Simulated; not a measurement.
# Valence band of BaHI at several photon energies

BaHI (space group P4/nmm, No. 129); a = 4.828 Å and c = 7.867 Å. An LDA calculation by the program (a plane-wave cutoff of 420 eV and 6 × 6 × 4 k-points); the density of states was taken on 8 × 8 × 6 k-points. Each shell's density of states is weighted with its atomic cross section and its angular factor (linearly polarised light, analyser at 30°) and broadened (Gaussian of 0.35 eV, Lorentzian of 0.1 eV).

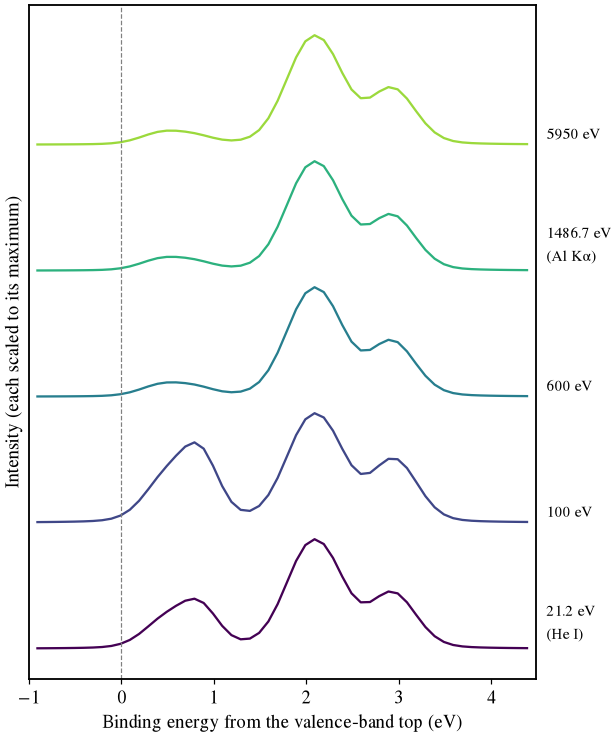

Shares of the plotted intensity:

| photon energy | I 5p (%) | H 1s (%) |
| --- | --- | --- |
| 21.2 eV (He I) | 78 | 22 |
| 100 eV | 63 | 33 |
| 600 eV | 97 | 1 |
| 1486.7 eV (Al Kα) | 97 | 0 |
| 5950 eV | 97 | 0 |

The strongest peak in the plot stays near 2.1 eV at every photon energy. I 5p gives 78 % of the plotted intensity at 21.2 eV and 97 % at 5950 eV. Other strong lines lie outside the plot: a mix of I 5s and Ba 5p at 11.6 eV and Ba 5s at 27.0 eV (with 100, 600, 1486.7 and 5950 eV photons). Spin–orbit coupling, left out here, splits the Ba 5p line.

The levels are Kohn–Sham ones, so measured peaks can lie elsewhere, and satellites and background are missing. Spin–orbit coupling is left out; with I it would split and shift some states.

Run time: 17 s on 2 threads of Arm Neoverse V2, shared host (SCF, fields at the nuclei and DOS, LDA, BaHI, 6 atoms, k-mesh 6×6×4, cutoff 420 eV, dense mesh 8×8×6).
